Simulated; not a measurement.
# P on the O site in SrO: how the atoms around it move

P on the O site in SrO, a crystal with space group Fm3̄m: charge state +1, in a supercell of 54 atoms whose total spin moment was set to 2 μB. The atoms were relaxed with r²SCAN.

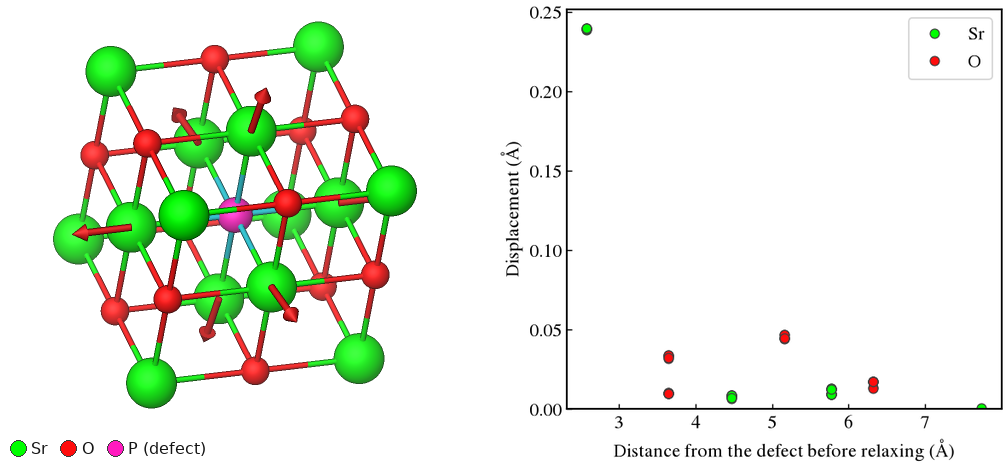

Left: the surroundings of the defect before relaxing, with arrows 6 times as long as the displacements. Right: how far each other atom moves.

The nearest neighbours of the P atom are six Sr. Their distance from it grows from 2.58 to 2.82 Å on average. The largest displacement of another atom is 0.24 Å; beyond 5.5 Å, half the shortest distance between a defect and its periodic image, no atom moves by more than 0.02 Å.

Cost of the run (relaxation of atoms, r2SCAN, spin-polarised, Sr27PO26, 54 atoms, charge +1, k-mesh 1×1×1, cutoff 500 eV): 9.6 min of wall time on 4 threads of Intel Xeon Platinum 8175M at 2.50GHz (Skylake/Cascade Lake), shared host.
